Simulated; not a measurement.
# GaCO (doublet): PBE, r2SCAN, PBE0, B3LYP, wB97M-V, B2PLYP, RPA-PBE over vertical spin and charge gaps, cc-pVTZ

How well do these functionals follow the top wave-function level for GaCO (doublet) over vertical spin and charge gaps?

Computed with an electronic-structure code, Gaussian basis. Level: cc-pVTZ, all electrons in the functionals, frozen cores in the correlation of double hybrids and RPA.

To be run: PBE, r2SCAN, PBE0, B3LYP, wB97M-V, B2PLYP, RPA-PBE, at charge 0, doublet; charge 0, quartet; charge 1, singlet; charge 1, triplet.

9 further runs of the same task are left out: 4 for a known fault of the program, 5 set aside as unsound or not needed.

**1. What is computed**

The geometry is a PBE0/def2-TZVP stationary point (not a proven minimum). No spin-orbit coupling is included. The filled d shell of Ga may be among the frozen orbitals whatever the setting's name suggests; the logs give the count.

3 atoms, charge 0, spin multiplicity 2.

Atoms are counted from 1 here; the program's logs count them from 0.

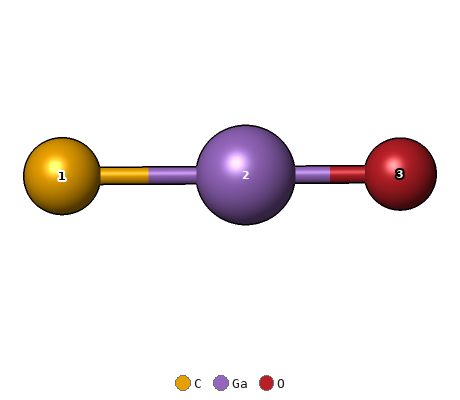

The geometry (carbon amber, gallium purple, oxygen red); atoms are numbered from 1 in the order of the file.

No dispersion term is added; wB97M-V holds VV10 nonlocal correlation. B3LYP takes the VWN-RPA correlation.

The geometry shown and the zero of energy belong to the point charge 0, doublet. The yardstick, UCCSD(T), and other wave-function levels (R restricted, U unrestricted, valence and pair active spaces) come from earlier runs.

**2. PBE, charge 0, doublet**

The input, in.yaml:

```yaml
crystal:
  periodic: [false, false, false]
  atoms:
    - {symbol: C, position_ang: [0.000000, 0.000000, 1.853700]}
    - {symbol: Ga, position_ang: [0.000000, 0.000000, -0.102300]}
    - {symbol: O, position_ang: [0.000000, 0.000000, -1.751400]}
basis:
  gaussian: {orbitals: cc-pVTZ}
magnetization: {spin_polarized: true, initial_magnetization: 1}
hamiltonian: {xc: {name: PBE}}
output: {orbitals: {seedname: orbitals}}
```

Launch:

```
> dft run in.yaml --threads 2 --pin off --events-out ev --progress --plain --max-ram 16896MiB --backend cuda --devices 0, --max-vram 18GiB
```

Log (excerpt; [...] marks lines left out):

```text
Functional definition: PBE
  name "PBE"
  cite "Perdew, Burke & Ernzerhof, Phys. Rev. Lett. 77, 3865 (1996) doi:10.1103/PhysRevLett.77.3865"
  parent pbe
[...]
694 factors; their error is unknown
[...]
mean field -55446.30415044 eV, -2037.6140946738 hartree, gradient 2.1e-5 eV, S^2 1.117763; 14 other end points of the search recorded, 0 dependent functions left out
reference -55446.30418641 eV, -2037.6140959957 hartree; 23, 22 occupied and 80, 81 virtual orbitals, 694 factors
Total energy: -55446.30418641 eV, -2037.6140959957 hartree
```

It took 6 s on 1 × H100 (card shared with other runs) with 2 threads of AMD EPYC 7R13, shared host; peak host memory 0.81 GiB.

From the report: ⟨S²⟩ of the determinant 1.118 (pure doublet: 0.75).

**3. PBE, charge 0, quartet**

Changes to in.yaml since step 2:

```diff
@@ -8,3 +8,3 @@
   gaussian: {orbitals: cc-pVTZ}
-magnetization: {spin_polarized: true, initial_magnetization: 1}
+magnetization: {spin_polarized: true, initial_magnetization: 3}
 hamiltonian: {xc: {name: PBE}}
```

Same command.

Log (excerpt; [...] marks lines left out):

```text
Functional definition: PBE
  name "PBE"
  cite "Perdew, Burke & Ernzerhof, Phys. Rev. Lett. 77, 3865 (1996) doi:10.1103/PhysRevLett.77.3865"
  parent pbe
[...]
694 factors; their error is unknown
[...]
mean field -55446.26545223 eV, -2037.6126725410 hartree, gradient 1.8e-5 eV, S^2 3.758486; 5 other end points of the search recorded, 0 dependent functions left out
reference -55446.26548866 eV, -2037.6126738796 hartree; 24, 21 occupied and 79, 82 virtual orbitals, 694 factors
Total energy: -55446.26548866 eV, -2037.6126738796 hartree
```

Wall time 2.3 s (1 × H100 (card shared with other runs) with 2 threads of AMD EPYC 7R13, shared host); peak host memory 0.8 GiB.

From the report: ⟨S²⟩ of the determinant 3.758 (pure quartet: 3.75).

From charge 0, doublet: +0.9 kcal/mol.

**4. PBE, charge 1, singlet**

Changes to in.yaml since step 3:

```diff
@@ -8,3 +8,4 @@
   gaussian: {orbitals: cc-pVTZ}
-magnetization: {spin_polarized: true, initial_magnetization: 3}
+total_charge: 1
+magnetization: {spin_polarized: true, initial_magnetization: 0}
 hamiltonian: {xc: {name: PBE}}
```

Launch:

```
> dft run in.yaml --threads 1 --pin off --events-out ev --progress --plain --max-ram 2816MiB --backend cpu
```

Log (excerpt; [...] marks lines left out):

```text
Functional definition: PBE
  name "PBE"
  cite "Perdew, Burke & Ernzerhof, Phys. Rev. Lett. 77, 3865 (1996) doi:10.1103/PhysRevLett.77.3865"
  parent pbe
[...]
694 factors; their error is unknown
[...]
mean field -55436.28107288 eV, -2037.2457533676 hartree, gradient 2.1e-5 eV, S^2 0.991498; 23 other end points of the search recorded, 0 dependent functions left out
reference -55436.28111055 eV, -2037.2457547518 hartree; 22, 22 occupied and 81, 81 virtual orbitals, 694 factors
Total energy: -55436.28111055 eV, -2037.2457547518 hartree
```

Wall time 33 s (1 thread of AMD EPYC 7R13, shared host); peak memory 0.25 GiB.

From the report: ⟨S²⟩ of the determinant 0.991 (pure singlet: 0.00). The determinant is far from a pure spin state, so its energy mixes those of several spin states (harmless only where they are near-degenerate, as at dissociation).

From charge 0, doublet: +231.1 kcal/mol.

**5. PBE, charge 1, triplet**

Changes to in.yaml since step 4:

```diff
@@ -9,3 +9,3 @@
 total_charge: 1
-magnetization: {spin_polarized: true, initial_magnetization: 0}
+magnetization: {spin_polarized: true, initial_magnetization: 2}
 hamiltonian: {xc: {name: PBE}}
```

Launch:

```
> dft run in.yaml --threads 2 --pin off --events-out ev --progress --plain --max-ram 16896MiB --backend cuda --devices 0, --max-vram 18GiB
```

Log (excerpt; [...] marks lines left out):

```text
Functional definition: PBE
  name "PBE"
  cite "Perdew, Burke & Ernzerhof, Phys. Rev. Lett. 77, 3865 (1996) doi:10.1103/PhysRevLett.77.3865"
  parent pbe
[...]
694 factors; their error is unknown
[...]
mean field -55436.15729997 eV, -2037.2412047969 hartree, gradient 2.5e-5 eV, S^2 2.563370; 5 other end points of the search recorded, 0 dependent functions left out
reference -55436.15733855 eV, -2037.2412062145 hartree; 23, 21 occupied and 80, 82 virtual orbitals, 694 factors
Total energy: -55436.15733855 eV, -2037.2412062145 hartree
```

It took 11 s on 1 × H100 (card shared with other runs) with 2 threads of AMD EPYC 7R13, shared host; peak host memory 0.81 GiB.

From the report: ⟨S²⟩ of the determinant 2.563 (pure triplet: 2.00). The determinant is far from a pure spin state, so its energy mixes those of several spin states (harmless only where they are near-degenerate, as at dissociation).

From charge 0, doublet: +234.0 kcal/mol.

**6. r2SCAN, charge 0, doublet**

Changes to in.yaml since step 5:

```diff
@@ -8,5 +8,3 @@
   gaussian: {orbitals: cc-pVTZ}
-total_charge: 1
-magnetization: {spin_polarized: true, initial_magnetization: 2}
-hamiltonian: {xc: {name: PBE}}
-output: {orbitals: {seedname: orbitals}}
+magnetization: {spin_polarized: true, initial_magnetization: 1}
+hamiltonian: {xc: {name: r2SCAN}}
```

Launched as before.

Log (excerpt; [...] marks lines left out):

```text
Functional definition: r2SCAN
  name "r2SCAN"
  cite "Furness, Kaplan, Ning, Perdew & Sun, J. Phys. Chem. Lett. 11, 8208 (2020) doi:10.1021/acs.jpclett.0c02405"
  cite "Furness, Kaplan, Ning, Perdew & Sun, J. Phys. Chem. Lett. 11, 9248 (2020) doi:10.1021/acs.jpclett.0c03077"
  parent r2scan
[...]
694 factors; their error is unknown
[...]
mean field -55455.69163338 eV, -2037.9590783087 hartree, gradient 2.5e-5 eV, S^2 1.364318; 10 other end points of the search recorded, 0 dependent functions left out
reference -55455.69164809 eV, -2037.9590788494 hartree; 23, 22 occupied and 80, 81 virtual orbitals, 694 factors
Total energy: -55455.69164809 eV, -2037.9590788494 hartree
```

Wall time 7.5 s (1 × H100 (card shared with other runs) with 2 threads of AMD EPYC 7R13, shared host); peak host memory 0.82 GiB.

From the report: ⟨S²⟩ of the determinant 1.364 (pure doublet: 0.75). The determinant is far from a pure spin state, so its energy mixes those of several spin states (harmless only where they are near-degenerate, as at dissociation).

**7. r2SCAN, charge 0, quartet**

Changes to in.yaml since step 6:

```diff
@@ -8,3 +8,4 @@
   gaussian: {orbitals: cc-pVTZ}
-magnetization: {spin_polarized: true, initial_magnetization: 1}
+magnetization: {spin_polarized: true, initial_magnetization: 3}
 hamiltonian: {xc: {name: r2SCAN}}
+output: {forces: true}
```

Launched as before.

Log:

```text
Functional definition: r2SCAN
  name "r2SCAN"
  cite "Furness, Kaplan, Ning, Perdew & Sun, J. Phys. Chem. Lett. 11, 8208 (2020) doi:10.1021/acs.jpclett.0c02405"
  cite "Furness, Kaplan, Ning, Perdew & Sun, J. Phys. Chem. Lett. 11, 9248 (2020) doi:10.1021/acs.jpclett.0c03077"
  parent r2scan
  parameter k0 = 0.174
  parameter k1 = 0.065
  parameter a1 = 4.9479
  exchange = r2scan_x(k0 = k0, k1 = k1, a1 = a1)
  correlation = r2scan_c
694 factors; their error is unknown
mean field evaluation 1: about -55444.2777 eV, gradient 5.5e1 eV
mean field evaluation 2: about -55240.9084 eV, gradient 1.4e2 eV
mean field evaluation 4: about -55454.6789 eV, gradient 1.4e1 eV
mean field evaluation 8: about -55455.8708 eV, gradient 1.6e0 eV
mean field evaluation 16: about -55455.8672 eV, gradient 1.6e-3 eV
mean field evaluation 32: about -55454.9969 eV, gradient 1.2e1 eV
mean field -55455.86719569 eV, -2037.9655301048 hartree, gradient 7.2e-5 eV, S^2 3.766073; 3 other end points of the search recorded, 0 dependent functions left out
the calculation of the forces begins
reference -55455.86721061 eV, -2037.9655306530 hartree; 24, 21 occupied and 79, 82 virtual orbitals, 694 factors
Total energy: -55455.86721061 eV, -2037.9655306530 hartree
Atom 0 at     0.000000     0.000000     1.853700 Å, force     0.000000    -0.000000    -1.131089 eV/Å
Atom 1 at     0.000000     0.000000    -0.102300 Å, force    -0.000000     0.000000     1.324327 eV/Å
Atom 2 at     0.000000     0.000000    -1.751400 Å, force     0.000000    -0.000000    -0.193238 eV/Å
Dipole moment:    -0.000000    -0.000000     0.625453 e Å
```

It took 3.2 s on 1 × H100 (card shared with other runs) with 2 threads of AMD EPYC 7R13, shared host; peak host memory 0.83 GiB.

From the report: ⟨S²⟩ of the determinant 3.766 (pure quartet: 3.75).

From charge 0, doublet: -4.0 kcal/mol.

**8. r2SCAN, charge 1, singlet**

Changes to in.yaml since step 7:

```diff
@@ -8,3 +8,4 @@
   gaussian: {orbitals: cc-pVTZ}
-magnetization: {spin_polarized: true, initial_magnetization: 3}
+total_charge: 1
+magnetization: {spin_polarized: true, initial_magnetization: 0}
 hamiltonian: {xc: {name: r2SCAN}}
```

Launch:

```
> dft run in.yaml --threads 1 --pin off --events-out ev --progress --plain --max-ram 2816MiB --backend cpu
```

Log:

```text
Functional definition: r2SCAN
  name "r2SCAN"
  cite "Furness, Kaplan, Ning, Perdew & Sun, J. Phys. Chem. Lett. 11, 8208 (2020) doi:10.1021/acs.jpclett.0c02405"
  cite "Furness, Kaplan, Ning, Perdew & Sun, J. Phys. Chem. Lett. 11, 9248 (2020) doi:10.1021/acs.jpclett.0c03077"
  parent r2scan
  parameter k0 = 0.174
  parameter k1 = 0.065
  parameter a1 = 4.9479
  exchange = r2scan_x(k0 = k0, k1 = k1, a1 = a1)
  correlation = r2scan_c
694 factors; their error is unknown
mean field evaluation 1: about -55413.4812 eV, gradient 8.7e1 eV
mean field evaluation 2: about -54996.3107 eV, gradient 1.9e2 eV
mean field evaluation 4: about -55269.3890 eV, gradient 1.4e2 eV
mean field evaluation 8: about -55430.0296 eV, gradient 4.5e1 eV
mean field evaluation 16: about -55444.9015 eV, gradient 6.6e-4 eV
mean field evaluation 32: about -55445.3246 eV, gradient 7.9e-1 eV
mean field evaluation 64: about -55437.1356 eV, gradient 4.2e1 eV
mean field evaluation 96: about -55445.4610 eV, gradient 9.4e-2 eV
mean field evaluation 128: about -55445.1997 eV, gradient 1.7e-1 eV
mean field evaluation 160: about -55445.4079 eV, gradient 2.5e0 eV
mean field evaluation 192: about -55445.6473 eV, gradient 1.2e0 eV
mean field evaluation 224: about -55445.6916 eV, gradient 1.9e0 eV
mean field -55445.71269376 eV, -2037.5923590416 hartree, gradient 7.8e-6 eV, S^2 1.426344; 20 other end points of the search recorded, 0 dependent functions left out
the calculation of the forces begins
reference -55445.71270909 eV, -2037.5923596053 hartree; 22, 22 occupied and 81, 81 virtual orbitals, 694 factors
WARN: the results are in doubt because the forces break the atoms' symmetry
Total energy: -55445.71270909 eV, -2037.5923596053 hartree
Atom 0 at     0.000000     0.000000     1.853700 Å, force     0.000337    -0.010760     0.131856 eV/Å
Atom 1 at     0.000000     0.000000    -0.102300 Å, force    -0.000724     0.023523     2.853225 eV/Å
Atom 2 at     0.000000     0.000000    -1.751400 Å, force     0.000386    -0.012763    -2.985081 eV/Å
Dipole moment:    -0.000131     0.004200     0.595484 e Å
In doubt: the forces break the atoms' symmetry
```

Run time: 59 s. Hardware: 1 thread of AMD EPYC 7R13, shared host; peak memory 0.3 GiB.

From the report: ⟨S²⟩ of the determinant 1.426 (pure singlet: 0.00). The determinant is far from a pure spin state, so its energy mixes those of several spin states (harmless only where they are near-degenerate, as at dissociation). The program marks this result as in doubt; its last lines say why.

From charge 0, doublet: +230.1 kcal/mol.

**9. r2SCAN, charge 1, triplet**

Changes to in.yaml since step 8:

```diff
@@ -9,4 +9,3 @@
 total_charge: 1
-magnetization: {spin_polarized: true, initial_magnetization: 0}
+magnetization: {spin_polarized: true, initial_magnetization: 2}
 hamiltonian: {xc: {name: r2SCAN}}
-output: {forces: true}
```

Launch:

```
> dft run in.yaml --threads 2 --pin off --events-out ev --progress --plain --max-ram 16896MiB --backend cuda --devices 0, --max-vram 18GiB
```

Log (excerpt; [...] marks lines left out):

```text
Functional definition: r2SCAN
  name "r2SCAN"
  cite "Furness, Kaplan, Ning, Perdew & Sun, J. Phys. Chem. Lett. 11, 8208 (2020) doi:10.1021/acs.jpclett.0c02405"
  cite "Furness, Kaplan, Ning, Perdew & Sun, J. Phys. Chem. Lett. 11, 9248 (2020) doi:10.1021/acs.jpclett.0c03077"
  parent r2scan
[...]
694 factors; their error is unknown
[...]
mean field -55445.79071259 eV, -2037.5952261808 hartree, gradient 2.3e-5 eV, S^2 2.805935; 6 other end points of the search recorded, 0 dependent functions left out
reference -55445.79072811 eV, -2037.5952267513 hartree; 23, 21 occupied and 80, 82 virtual orbitals, 694 factors
Total energy: -55445.79072811 eV, -2037.5952267513 hartree
```

It took 16 s on 1 × H100 (card shared with other runs) with 2 threads of AMD EPYC 7R13, shared host; peak host memory 0.82 GiB.

From the report: ⟨S²⟩ of the determinant 2.806 (pure triplet: 2.00). The determinant is far from a pure spin state, so its energy mixes those of several spin states (harmless only where they are near-degenerate, as at dissociation).

From charge 0, doublet: +228.3 kcal/mol.

**10. PBE0, charge 0, doublet**

Changes to in.yaml since step 9:

```diff
@@ -8,4 +8,4 @@
   gaussian: {orbitals: cc-pVTZ}
-total_charge: 1
-magnetization: {spin_polarized: true, initial_magnetization: 2}
-hamiltonian: {xc: {name: r2SCAN}}
+magnetization: {spin_polarized: true, initial_magnetization: 1}
+hamiltonian: {xc: {name: PBE0}}
+output: {orbitals: {seedname: orbitals}}
```

Same command.

Log (excerpt; [...] marks lines left out):

```text
Functional definition: PBE0
  name "PBE0"
  cite "Adamo & Barone, J. Chem. Phys. 110, 6158 (1999) doi:10.1063/1.478522"
  cite "Perdew, Burke & Ernzerhof, Phys. Rev. Lett. 77, 3865 (1996) doi:10.1103/PhysRevLett.77.3865"
  parent pbe
[...]
740 factors; their error is unknown
[...]
mean field -55446.88095986 eV, -2037.6352920291 hartree, gradient 1.5e-5 eV, S^2 1.294350; 7 other end points of the search recorded, 0 dependent functions left out
reference -55446.88098724 eV, -2037.6352930354 hartree; 23, 22 occupied and 80, 81 virtual orbitals, 740 factors
Total energy: -55446.88098724 eV, -2037.6352930354 hartree
```

It took 3.1 s on 1 × H100 (card shared with other runs) with 2 threads of AMD EPYC 7R13, shared host; peak host memory 0.81 GiB.

From the report: ⟨S²⟩ of the determinant 1.294 (pure doublet: 0.75). The determinant is far from a pure spin state, so its energy mixes those of several spin states (harmless only where they are near-degenerate, as at dissociation).

**11. PBE0, charge 0, quartet**

Changes to in.yaml since step 10:

```diff
@@ -8,4 +8,4 @@
   gaussian: {orbitals: cc-pVTZ}
-magnetization: {spin_polarized: true, initial_magnetization: 1}
+magnetization: {spin_polarized: true, initial_magnetization: 3}
 hamiltonian: {xc: {name: PBE0}}
-output: {orbitals: {seedname: orbitals}}
+output: {forces: true, orbitals: {seedname: orbitals}}
```

Launched as before.

Log (excerpt; [...] marks lines left out):

```text
Functional definition: PBE0
  name "PBE0"
  cite "Adamo & Barone, J. Chem. Phys. 110, 6158 (1999) doi:10.1063/1.478522"
  cite "Perdew, Burke & Ernzerhof, Phys. Rev. Lett. 77, 3865 (1996) doi:10.1103/PhysRevLett.77.3865"
  parent pbe
[...]
740 factors; their error is unknown
[...]
mean field -55447.04490603 eV, -2037.6413169398 hartree, gradient 3.2e-5 eV, S^2 3.765919; 1 other end points of the search recorded, 0 dependent functions left out
[...]
reference -55447.04493376 eV, -2037.6413179589 hartree; 24, 21 occupied and 79, 82 virtual orbitals, 740 factors
Total energy: -55447.04493376 eV, -2037.6413179589 hartree
Atom 0 at     0.000000     0.000000     1.853700 Å, force     0.000000     0.000000    -0.964017 eV/Å
Atom 1 at     0.000000     0.000000    -0.102300 Å, force    -0.000000    -0.000000     1.091103 eV/Å
Atom 2 at     0.000000     0.000000    -1.751400 Å, force     0.000000     0.000000    -0.127086 eV/Å
Dipole moment:    -0.000000    -0.000000     0.660826 e Å
```

It took 2.6 s on 1 × H100 (card shared with other runs) with 2 threads of AMD EPYC 7R13, shared host; peak host memory 0.82 GiB.

From the report: ⟨S²⟩ of the determinant 3.766 (pure quartet: 3.75).

From charge 0, doublet: -3.8 kcal/mol.

Orbitals, density, ELF and potential are computed afterwards from the orbital file.

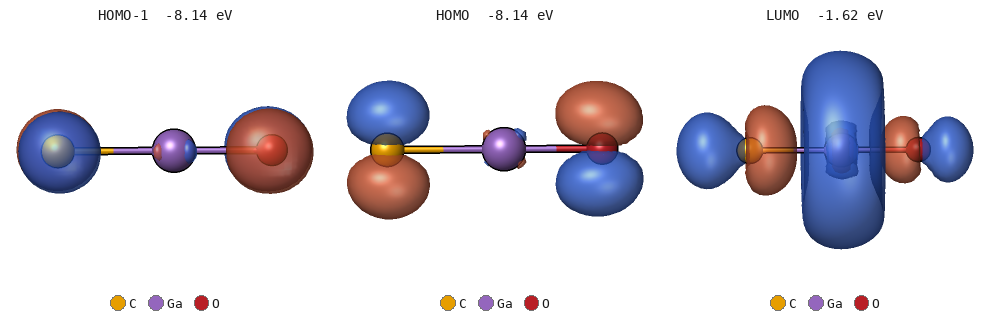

PBE0/cc-pVTZ orbitals (alpha spin) near the gap, drawn at the value that encloses 70 % of each; the two colours are the two signs.

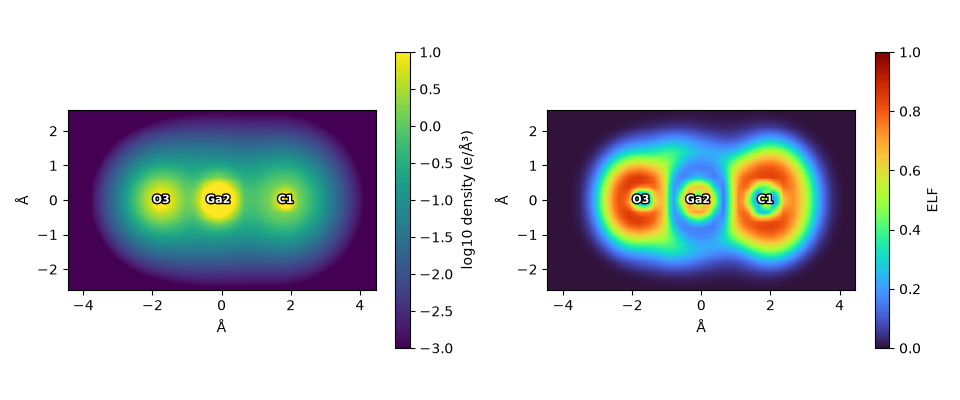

Density (left) and ELF (right) in a plane through or near 3 of the atoms.

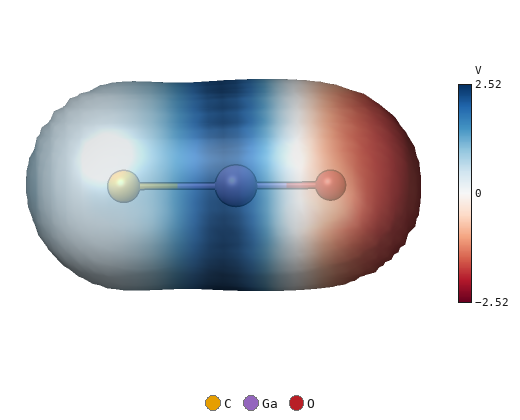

The potential that a unit positive charge feels on the 0.002 e/bohr³ surface, from -1.79 V near O3 to 2.52 V near Ga2.

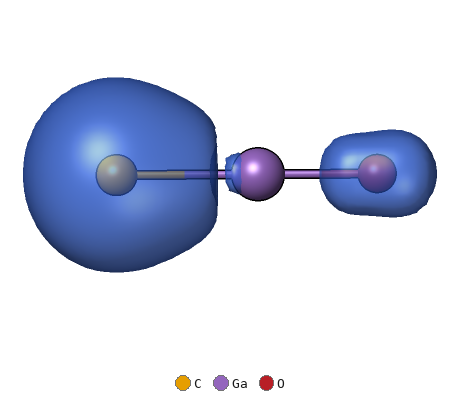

Spin density at ±0.05 e/Å³ (alpha excess blue, beta excess red).

**12. PBE0, charge 1, singlet**

Changes to in.yaml since step 11:

```diff
@@ -8,3 +8,4 @@
   gaussian: {orbitals: cc-pVTZ}
-magnetization: {spin_polarized: true, initial_magnetization: 3}
+total_charge: 1
+magnetization: {spin_polarized: true, initial_magnetization: 0}
 hamiltonian: {xc: {name: PBE0}}
```

Launch:

```
> dft run in.yaml --threads 1 --pin off --events-out ev --progress --plain --max-ram 2816MiB --backend cpu
```

Log (excerpt; [...] marks lines left out):

```text
Functional definition: PBE0
  name "PBE0"
  cite "Adamo & Barone, J. Chem. Phys. 110, 6158 (1999) doi:10.1063/1.478522"
  cite "Perdew, Burke & Ernzerhof, Phys. Rev. Lett. 77, 3865 (1996) doi:10.1103/PhysRevLett.77.3865"
  parent pbe
[...]
740 factors; their error is unknown
[...]
mean field -55437.04486543 eV, -2037.2738222260 hartree, gradient 1.4e-5 eV, S^2 1.388588; 13 other end points of the search recorded, 0 dependent functions left out
[...]
WARN: the results are in doubt because the forces break the atoms' symmetry
Total energy: -55437.04489388 eV, -2037.2738232714 hartree
Atom 0 at     0.000000     0.000000     1.853700 Å, force    -0.008578    -0.000262     0.420655 eV/Å
Atom 1 at     0.000000     0.000000    -0.102300 Å, force     0.018752     0.000572     3.166053 eV/Å
Atom 2 at     0.000000     0.000000    -1.751400 Å, force    -0.010174    -0.000310    -3.586708 eV/Å
Dipole moment:     0.002728     0.000083     0.486260 e Å
In doubt: the forces break the atoms' symmetry
```

Run time: 25 s. Hardware: 1 thread of AMD EPYC 7R13, shared host; peak memory 0.36 GiB.

From the report: ⟨S²⟩ of the determinant 1.389 (pure singlet: 0.00). The determinant is far from a pure spin state, so its energy mixes those of several spin states (harmless only where they are near-degenerate, as at dissociation). Mind the lines of doubt at the end of the log.

From charge 0, doublet: +226.8 kcal/mol.

**13. PBE0, charge 1, triplet**

Changes to in.yaml since step 12:

```diff
@@ -9,4 +9,4 @@
 total_charge: 1
-magnetization: {spin_polarized: true, initial_magnetization: 0}
+magnetization: {spin_polarized: true, initial_magnetization: 2}
 hamiltonian: {xc: {name: PBE0}}
-output: {forces: true, orbitals: {seedname: orbitals}}
+output: {orbitals: {seedname: orbitals}}
```

Launch:

```
> dft run in.yaml --threads 2 --pin off --events-out ev --progress --plain --max-ram 16896MiB --backend cuda --devices 0, --max-vram 18GiB
```

Log (excerpt; [...] marks lines left out):

```text
Functional definition: PBE0
  name "PBE0"
  cite "Adamo & Barone, J. Chem. Phys. 110, 6158 (1999) doi:10.1063/1.478522"
  cite "Perdew, Burke & Ernzerhof, Phys. Rev. Lett. 77, 3865 (1996) doi:10.1103/PhysRevLett.77.3865"
  parent pbe
[...]
740 factors; their error is unknown
[...]
mean field -55437.01716614 eV, -2037.2728042957 hartree, gradient 2.8e-5 eV, S^2 2.901843; 6 other end points of the search recorded, 0 dependent functions left out
reference -55437.01719594 eV, -2037.2728053908 hartree; 23, 21 occupied and 80, 82 virtual orbitals, 740 factors
Total energy: -55437.01719594 eV, -2037.2728053908 hartree
```

Run time: 11 s. Hardware: 1 × H100 (card shared with other runs) with 2 threads of AMD EPYC 7R13, shared host; peak host memory 0.82 GiB.

From the report: ⟨S²⟩ of the determinant 2.902 (pure triplet: 2.00). The determinant is far from a pure spin state, so its energy mixes those of several spin states (harmless only where they are near-degenerate, as at dissociation).

From charge 0, doublet: +227.5 kcal/mol.

[end of part 1 of 3]
